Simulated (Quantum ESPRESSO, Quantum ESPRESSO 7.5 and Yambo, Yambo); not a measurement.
**GaP (P6_3mc): G0W0 with Yambo, start to end**

Aim: the G0W0 gap of GaP (P6_3mc) on LDA, step by step.

Program: Quantum ESPRESSO 7.5 and Yambo 5.3.0. Level of theory: LDA and many-body steps on it, plane waves. Results are calculated unless marked as measured.

### 1. Starting point

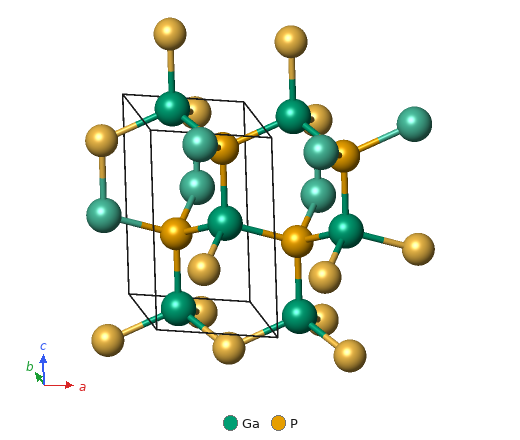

The cell as given, slightly off an axis (gallium teal, phosphorus orange). 2×1×1 cells are drawn. Some periodic images of atoms are drawn too.

The cell and positions are those that the Materials Project relaxed with its own functionals (PBE, PBE+U or r2SCAN), kept fixed. This is not the form that GaP usually takes at ambient conditions.

### 2. Ground state

This step: Quantum ESPRESSO 7.5; DFT, LDA, plane waves, norm-conserving pseudopotentials.

The ground-state density comes first.

File pw.in:

```
&control
  calculation = 'scf'
  prefix = 'x'
  outdir = 'o'
  pseudo_dir = 'pseudo'
/
&system
  ibrav = 0
  nat = 4
  ntyp = 2
  ecutwfc = 104.0
  nbnd = 32
  force_symmorphic = .true.
/
&electrons
  conv_thr = 1e-10
  electron_maxstep = 80
  mixing_beta = 0.5
/
ATOMIC_SPECIES
  Ga 69.723 Ga.upf
  P 30.974 P.upf
CELL_PARAMETERS angstrom
  3.8417188846 -0.0000000000 0.0000000000
  -1.9208594423 3.3270261483 0.0000000000
  0.0000000000 0.0000000000 6.3329327300
ATOMIC_POSITIONS crystal
  Ga 0.6666666667 0.3333333333 0.5000544900
  Ga 0.3333333333 0.6666666667 0.0000544900
  P 0.6666666667 0.3333333333 0.8739455100
  P 0.3333333333 0.6666666667 0.3739455100
K_POINTS automatic
  6 6 4 0 0 0
```

Run with:

```
> OMP_NUM_THREADS=1 mpirun -n 4 pw.x -nk 4 -in pw.in > pw.out
```

Log:

```text
Program PWSCF v.7.5 starts

     This program is part of the open-source Quantum ESPRESSO suite
     for quantum simulation of materials; please cite
         "P. Giannozzi et al., J. Phys.:Condens. Matter 21 395502 (2009);
         "P. Giannozzi et al., J. Phys.:Condens. Matter 29 465901 (2017);
         "P. Giannozzi et al., J. Chem. Phys. 152 154105 (2020);
     in publications or presentations arising from this work. More details at
     Message from routine setup:
     using ibrav=0 with symmetry is DISCOURAGED, use correct ibrav instead

     G-vector sticks info

     bravais-lattice index     =            0
     lattice parameter (alat)  =       7.2598  a.u.
     unit-cell volume          =     546.2397 (a.u.)^3
     number of atoms/cell      =            4
     number of atomic types    =            2
     number of electrons       =        52.00
     number of Kohn-Sham states=           32
     kinetic-energy cutoff     =     104.0000  Ry
     charge density cutoff     =     416.0000  Ry
     scf convergence threshold =      1.0E-10
     mixing beta               =       0.5000
     number of iterations used =            8  plain     mixing
     Exchange-correlation= SLA  PW   NOGX NOGC
                           (   1   4   0   0   0   0   0)

     celldm(1)=   7.259797  celldm(2)=   0.000000  celldm(3)=   0.000000
     celldm(4)=   0.000000  celldm(5)=   0.000000  celldm(6)=   0.000000

     crystal axes: (cart. coord. in units of alat)
               a(1) = (   1.000000  -0.000000   0.000000 )
               a(2) = (  -0.500000   0.866025   0.000000 )
               a(3) = (   0.000000   0.000000   1.648463 )

     reciprocal axes: (cart. coord. in units 2 pi/alat)
               b(1) = (  1.000000  0.577350 -0.000000 )
               b(2) = (  0.000000  1.154701 -0.000000 )
               b(3) = ( -0.000000 -0.000000  0.606626 )
     Pseudo is Norm-conserving + core correction, Zval = 21.0
     Generated using ONCVPSP code by D. R. Hamann
     Using radial grid of 1858 points,  6 beta functions with:
     Pseudo is Norm-conserving + core correction, Zval =  5.0
     Generated using ONCVPSP code by D. R. Hamann
     Using radial grid of 1298 points,  6 beta functions with:
     Ga               21.00    69.72300     Ga( 1.00)
     P                 5.00    30.97400     P ( 1.00)

      6 Sym. Ops. (no inversion) found

   Cartesian axes

     site n.     atom                  positions (alat units)
         1        Ga     tau(   1) = (   0.5000000   0.2886751   0.8243215  )
         2        Ga     tau(   2) = (  -0.0000000   0.5773503   0.0000898  )
         3        P      tau(   3) = (   0.5000000   0.2886751   1.4406671  )
         4        P      tau(   4) = (  -0.0000000   0.5773503   0.6164355  )

     number of k points=    24
                       cart. coord. in units 2pi/alat
        k(    1) = (   0.0000000   0.0000000   0.0000000), wk =   0.0138889
        k(    2) = (   0.0000000   0.0000000   0.1516564), wk =   0.0277778
        k(    3) = (   0.0000000   0.0000000  -0.3033128), wk =   0.0138889
        k(    4) = (   0.0000000   0.1924501   0.0000000), wk =   0.0833333
        k(    5) = (   0.0000000   0.1924501   0.1516564), wk =   0.0833333
        k(    6) = (   0.0000000   0.1924501  -0.3033128), wk =   0.0833333
        k(    7) = (   0.0000000   0.3849002   0.0000000), wk =   0.0833333
        k(    8) = (   0.0000000   0.3849002   0.1516564), wk =   0.0833333
        k(    9) = (   0.0000000   0.3849002  -0.3033128), wk =   0.0833333
        k(   10) = (   0.0000000  -0.5773503   0.0000000), wk =   0.0416667
     [... 12 further rows ...]
        k(   23) = (   0.0000000  -0.3849002   0.1516564), wk =   0.0833333
        k(   24) = (  -0.1666667  -0.4811252   0.1516564), wk =   0.1666667

     Dense  grid:    78359 G-vectors     FFT dimensions: (  48,  48,  80)

     Initial potential from superposition of free atoms

     starting charge      51.9956, renormalised to      52.0000
     Starting wfcs are   34 randomized atomic wfcs

     per-process dynamical memory:    80.0 Mb

     Self-consistent Calculation

     iteration #  1     ecut=   104.00 Ry     beta= 0.50

     Threshold (ethr) on eigenvalues was too large:
     Diagonalizing with lowered threshold

     total energy              =   -1019.74154368 Ry
     estimated scf accuracy    <       0.14450280 Ry

     iteration #  2     ecut=   104.00 Ry     beta= 0.50

     total energy              =   -1019.76450013 Ry
     estimated scf accuracy    <       0.01457721 Ry

     iteration #  3     ecut=   104.00 Ry     beta= 0.50

     total energy              =   -1019.76493327 Ry
     estimated scf accuracy    <       0.00241588 Ry

     iteration #  4     ecut=   104.00 Ry     beta= 0.50

     total energy              =   -1019.76499401 Ry
     estimated scf accuracy    <       0.00004458 Ry

     iteration #  5     ecut=   104.00 Ry     beta= 0.50

     total energy              =   -1019.76500455 Ry
     estimated scf accuracy    <       0.00000186 Ry

     iteration #  6     ecut=   104.00 Ry     beta= 0.50

     total energy              =   -1019.76500482 Ry
     estimated scf accuracy    <       0.00000010 Ry

     iteration #  7     ecut=   104.00 Ry     beta= 0.50

     total energy              =   -1019.76500485 Ry
     estimated scf accuracy    <       0.00000005 Ry

     iteration #  8     ecut=   104.00 Ry     beta= 0.50

     total energy              =   -1019.76500485 Ry
     estimated scf accuracy    <          8.1E-09 Ry

     iteration #  9     ecut=   104.00 Ry     beta= 0.50

     total energy              =   -1019.76500485 Ry
     estimated scf accuracy    <          3.6E-09 Ry

     iteration # 10     ecut=   104.00 Ry     beta= 0.50

     total energy              =   -1019.76500485 Ry
     estimated scf accuracy    <          1.0E-10 Ry

     iteration # 11     ecut=   104.00 Ry     beta= 0.50

     End of self-consistent calculation

          k = 0.0000 0.0000 0.0000 (  9837 PWs)   bands (ev):

  -134.6183-134.6183 -85.8334 -85.8333 -85.8318 -85.8318 -85.8318 -85.8318
    -6.7910  -6.7131  -6.7077  -6.7077  -6.6936  -6.6936  -6.6247  -6.6247
    -6.6045  -6.6045  -4.5734  -2.5046   1.2273   6.8043   6.8043   7.8717
     8.0594   8.0594   9.2533   9.6723  11.6072  11.6072  11.9827  13.4957

          k = 0.0000 0.0000 0.1517 (  9789 PWs)   bands (ev):

  -134.6183-134.6183 -85.8333 -85.8332 -85.8318 -85.8318 -85.8317 -85.8317
    -6.7799  -6.7253  -6.7060  -6.7060  -6.6961  -6.6961  -6.6211  -6.6211
    -6.6067  -6.6067  -4.3731  -3.0000   2.0932   6.2040   6.9518   6.9518
     7.8252   7.8252   9.4554  10.5803  11.8240  11.8240  12.1729  13.1009

          k = 0.0000 0.0000-0.3033 (  9842 PWs)   bands (ev):

  -134.6183-134.6183 -85.8334 -85.8333 -85.8318 -85.8318 -85.8318 -85.8318
    -6.7532  -6.7532  -6.7016  -6.7016  -6.7016  -6.7016  -6.6137  -6.6137
    -6.6137  -6.6137  -3.8023  -3.8023   3.9739   3.9739   7.3480   7.3480
     7.3480   7.3480  10.0293  10.0293  12.3868  12.3868  12.3868  12.3868

          k = 0.0000 0.1925 0.0000 (  9795 PWs)   bands (ev):

     [... further k-points ...]

     highest occupied, lowest unoccupied level (ev):     8.0594    9.2533

!    total energy              =   -1019.76500485 Ry
     estimated scf accuracy    <          3.3E-11 Ry

     The total energy is the sum of the following terms:
     one-electron contribution =    -928.22994532 Ry
     hartree contribution      =     464.98858456 Ry
     xc contribution           =    -109.23433161 Ry
     ewald contribution        =    -447.28931249 Ry

     convergence has been achieved in  11 iterations

     XML data file, charge density, pseudopotentials, collected wavefunctions

=------------------------------------------------------------------------------=
   JOB DONE.
=------------------------------------------------------------------------------=
```

Elapsed: 36 s, on 4 MPI ranks of Arm Neoverse V1, shared host; peak memory 0.54 GiB; 2.4 min of CPU time.

This step gave:

```
total energy               : -13874.6097 eV
gap                        : 1.194 eV
k of the valence top       : 0, 0, 0
k of the conduction bottom : 0, 0, 0
least direct gap           : 1.194 eV
```

The gap is direct, at Γ.

### 3. Bands along the symmetry lines

The cheap functional maps the bands first; the places of the edges decide which points the dearer methods must see.

File pw.in:

```
&control
  calculation = 'bands'
  prefix = 'x'
  outdir = 'o'
  pseudo_dir = 'pseudo'
/
&system
  ibrav = 0
  nat = 4
  ntyp = 2
  ecutwfc = 104.0
  nbnd = 32
  force_symmorphic = .true.
/
&electrons
  conv_thr = 1e-9
  electron_maxstep = 80
  diago_full_acc = .true.
  diago_thr_init = 5e-6
/
ATOMIC_SPECIES
  Ga 69.723 Ga.upf
  P 30.974 P.upf
CELL_PARAMETERS angstrom
  3.8417188846 -0.0000000000 0.0000000000
  -1.9208594423 3.3270261483 0.0000000000
  0.0000000000 0.0000000000 6.3329327300
ATOMIC_POSITIONS crystal
  Ga 0.6666666667 0.3333333333 0.5000544900
  Ga 0.3333333333 0.6666666667 0.0000544900
  P 0.6666666667 0.3333333333 0.8739455100
  P 0.3333333333 0.6666666667 0.3739455100
K_POINTS crystal
  75
  0.00000000 0.00000000 0.00000000 1
  0.06250000 0.00000000 0.00000000 1
  0.12500000 0.00000000 0.00000000 1
  0.18750000 0.00000000 0.00000000 1
  0.25000000 0.00000000 0.00000000 1
  0.31250000 0.00000000 0.00000000 1
  0.37500000 0.00000000 0.00000000 1
  0.43750000 0.00000000 0.00000000 1
  0.50000000 0.00000000 0.00000000 1
  0.47916667 0.04166667 0.00000000 1
  0.45833333 0.08333333 0.00000000 1
  0.43750000 0.12500000 0.00000000 1
  0.41666666 0.16666666 0.00000000 1
  0.39583333 0.20833333 0.00000000 1
  0.37500000 0.25000000 0.00000000 1
  0.35416666 0.29166666 0.00000000 1
  0.33333333 0.33333333 0.00000000 1
  0.29166666 0.29166666 0.00000000 1
  0.25000000 0.25000000 0.00000000 1
  0.20833333 0.20833333 0.00000000 1
  0.16666666 0.16666666 0.00000000 1
  0.12500000 0.12500000 0.00000000 1
  0.08333333 0.08333333 0.00000000 1
  0.04166667 0.04166667 0.00000000 1
  0.00000000 0.00000000 0.00000000 1
  0.00000000 0.00000000 0.06250000 1
  0.00000000 0.00000000 0.12500000 1
  0.00000000 0.00000000 0.18750000 1
  0.00000000 0.00000000 0.25000000 1
  0.00000000 0.00000000 0.31250000 1
  0.00000000 0.00000000 0.37500000 1
  0.00000000 0.00000000 0.43750000 1
  0.00000000 0.00000000 0.50000000 1
  0.06250000 0.00000000 0.50000000 1
  0.12500000 0.00000000 0.50000000 1
  0.18750000 0.00000000 0.50000000 1
  0.25000000 0.00000000 0.50000000 1
  0.31250000 0.00000000 0.50000000 1
  0.37500000 0.00000000 0.50000000 1
  0.43750000 0.00000000 0.50000000 1
  0.50000000 0.00000000 0.50000000 1
  0.47916667 0.04166667 0.50000000 1
  0.45833333 0.08333333 0.50000000 1
  0.43750000 0.12500000 0.50000000 1
  0.41666666 0.16666666 0.50000000 1
  0.39583333 0.20833333 0.50000000 1
  0.37500000 0.25000000 0.50000000 1
  0.35416666 0.29166666 0.50000000 1
  0.33333333 0.33333333 0.50000000 1
  0.29166666 0.29166666 0.50000000 1
  0.25000000 0.25000000 0.50000000 1
  0.20833333 0.20833333 0.50000000 1
  0.16666666 0.16666666 0.50000000 1
  0.12500000 0.12500000 0.50000000 1
  0.08333333 0.08333333 0.50000000 1
  0.04166667 0.04166667 0.50000000 1
  0.00000000 0.00000000 0.50000000 1
  0.50000000 0.00000000 0.50000000 1
  0.50000000 0.00000000 0.43750000 1
  0.50000000 0.00000000 0.37500000 1
  0.50000000 0.00000000 0.31250000 1
  0.50000000 0.00000000 0.25000000 1
  0.50000000 0.00000000 0.18750000 1
  0.50000000 0.00000000 0.12500000 1
  0.50000000 0.00000000 0.06250000 1
  0.50000000 0.00000000 0.00000000 1
  0.33333333 0.33333333 0.50000000 1
  0.33333333 0.33333333 0.43750000 1
  0.33333333 0.33333333 0.37500000 1
  0.33333333 0.33333333 0.31250000 1
  0.33333333 0.33333333 0.25000000 1
  0.33333333 0.33333333 0.18750000 1
  0.33333333 0.33333333 0.12500000 1
  0.33333333 0.33333333 0.06250000 1
  0.33333333 0.33333333 0.00000000 1
```

Log:

```text
[banner, memory and clock lines left out]
Program PWSCF v.7.5 starts

     Atomic positions and unit cell read from directory:
     o/x.save/

     Message from routine setup:
     using ibrav=0 with symmetry is DISCOURAGED, use correct ibrav instead

     G-vector sticks info

     bravais-lattice index     =            0
     lattice parameter (alat)  =       7.2598  a.u.
     unit-cell volume          =     546.2397 (a.u.)^3
     number of atoms/cell      =            4
     number of atomic types    =            2
     number of electrons       =        52.00
     number of Kohn-Sham states=           32
     kinetic-energy cutoff     =     104.0000  Ry
     charge density cutoff     =     416.0000  Ry
     Exchange-correlation= SLA  PW   NOGX NOGC
                           (   1   4   0   0   0   0   0)

     celldm(1)=   7.259797  celldm(2)=   0.000000  celldm(3)=   0.000000
     celldm(4)=   0.000000  celldm(5)=   0.000000  celldm(6)=   0.000000

     crystal axes: (cart. coord. in units of alat)
               a(1) = (   1.000000  -0.000000   0.000000 )
               a(2) = (  -0.500000   0.866025   0.000000 )
               a(3) = (   0.000000   0.000000   1.648463 )

     reciprocal axes: (cart. coord. in units 2 pi/alat)
               b(1) = (  1.000000  0.577350 -0.000000 )
               b(2) = (  0.000000  1.154701 -0.000000 )
               b(3) = ( -0.000000 -0.000000  0.606626 )
     Pseudo is Norm-conserving + core correction, Zval = 21.0
     Generated using ONCVPSP code by D. R. Hamann
     Using radial grid of 1858 points,  6 beta functions with:
     Pseudo is Norm-conserving + core correction, Zval =  5.0
     Generated using ONCVPSP code by D. R. Hamann
     Using radial grid of 1298 points,  6 beta functions with:
     Ga               21.00    69.72300     Ga( 1.00)
     P                 5.00    30.97400     P ( 1.00)

      6 Sym. Ops. (no inversion) found

   Cartesian axes

     site n.     atom                  positions (alat units)
         1        Ga     tau(   1) = (   0.5000000   0.2886751   0.8243215  )
         2        Ga     tau(   2) = (  -0.0000000   0.5773503   0.0000898  )
         3        P      tau(   3) = (   0.5000000   0.2886751   1.4406671  )
         4        P      tau(   4) = (  -0.0000000   0.5773503   0.6164355  )

     number of k points=    75
                       cart. coord. in units 2pi/alat
        k(    1) = (   0.0000000   0.0000000   0.0000000), wk =   0.0266667
        k(    2) = (   0.0625000   0.0360844   0.0000000), wk =   0.0266667
        k(    3) = (   0.1250000   0.0721688   0.0000000), wk =   0.0266667
[...]
[... 63 further rows ...]
        k(   74) = (   0.3333333   0.5773503   0.0379141), wk =   0.0266667
        k(   75) = (   0.3333333   0.5773503   0.0000000), wk =   0.0266667

     Dense  grid:    78359 G-vectors     FFT dimensions: (  48,  48,  80)

     The potential is recalculated from file :
     o/x.save/charge-density

     Starting wfcs are   34 randomized atomic wfcs

     Band Structure Calculation

     End of band structure calculation

          k = 0.0000 0.0000 0.0000 (  9837 PWs)   bands (ev):

  -134.6184-134.6184 -85.8335 -85.8334 -85.8319 -85.8319 -85.8319 -85.8319
    -6.7911  -6.7132  -6.7078  -6.7078  -6.6936  -6.6936  -6.6247  -6.6247
    -6.6046  -6.6046  -4.5734  -2.5046   1.2273   6.8043   6.8043   7.8717
     8.0594   8.0594   9.2533   9.6723  11.6072  11.6072  11.9827  13.4957

          k = 0.0625 0.0361 0.0000 (  9809 PWs)   bands (ev):

  -134.6184-134.6184 -85.8334 -85.8334 -85.8320 -85.8319 -85.8318 -85.8318
[...]
k = 0.1250 0.0722 0.0000 (  9779 PWs)   bands (ev):

  -134.6184-134.6184 -85.8334 -85.8334 -85.8319 -85.8319 -85.8318 -85.8318
[...]
k = 0.3333 0.5774 0.0379 (  9783 PWs)   bands (ev):

  -134.6184-134.6184 -85.8333 -85.8333 -85.8318 -85.8318 -85.8318 -85.8318
[...]
k = 0.3333 0.5774 0.0000 (  9810 PWs)   bands (ev):

  -134.6184-134.6184 -85.8334 -85.8334 -85.8319 -85.8319 -85.8318 -85.8318
[...]
-6.6216  -6.6035  -1.8398  -1.8398   1.8406   1.8406   3.3123   4.8963
     4.8963   5.1498  10.1241  12.9358  12.9358  14.7261  14.8575  14.8575

     XML data file, pseudopotentials, collected wavefunctions
```

Elapsed: 24 s, on 4 MPI ranks; peak memory 0.39 GiB; 98 s of CPU time.

This step gave:

* gap: 1.194 eV
* k of the valence top: 0, 0, 0
* k of the conduction bottom: 0, 0, 0
* least direct gap: 1.194 eV

The gap is 1.194 eV, as in the run before at this level.

Electronic bands along the path, in eV, zero at the top of the highest filled band:

```
    point  band 23  band 24  band 25  band 26  band 27  band 28  band 29  band 30
        Γ    -1.26    -0.19     0.00     0.00     1.19     1.61     3.55     3.55
        M    -4.25    -2.77    -2.52    -1.22     1.37     2.72     3.68     4.54
        K    -4.75    -3.16    -3.16    -2.91     2.06     4.88     4.88     6.67
        Γ    -1.26    -0.19     0.00     0.00     1.19     1.61     3.55     3.55
        A    -0.71    -0.71    -0.71    -0.71     1.97     1.97     4.33     4.33
        L    -2.21    -2.21    -2.13    -2.13     1.53     1.53     2.92     2.92
        H    -4.02    -4.02    -1.76    -1.76     2.34     2.34     4.67     4.67
        A    -0.71    -0.71    -0.71    -0.71     1.97     1.97     4.33     4.33
jump to L    -2.21    -2.21    -2.13    -2.13     1.53     1.53     2.92     2.92
        M    -4.25    -2.77    -2.52    -1.22     1.37     2.72     3.68     4.54
jump to H    -4.02    -4.02    -1.76    -1.76     2.34     2.34     4.67     4.67
        K    -4.75    -3.16    -3.16    -2.91     2.06     4.88     4.88     6.67
```

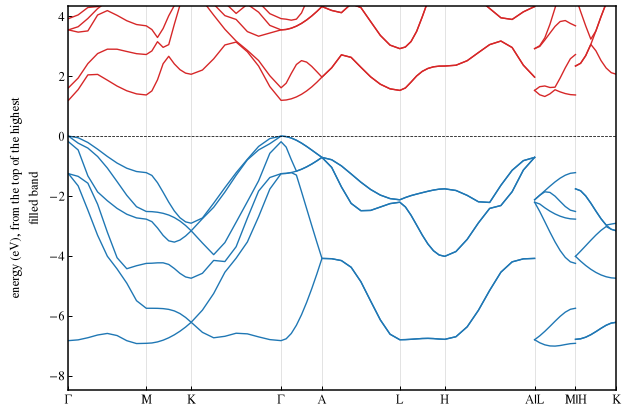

Electronic bands along the path; lines of filled and empty bands in two colours.

(Continued in part 2 of 3.)

[Paths, hosts, dates, memory and timing lines, banners, echoed tables and standing remarks are left out of the program output.]

[Logs are printed without paths, hosts, clocks, repeated set-up lines and the standing remarks that a program may print on its own settings, such as how far it seeks lower states.]

[Runs of the session that timed out or met a known fault of the program may be left out.]

[Hosts, paths, dates, database ids (printed as entryN), source tags and the programs' standing remarks are cut or masked in the printed files.]
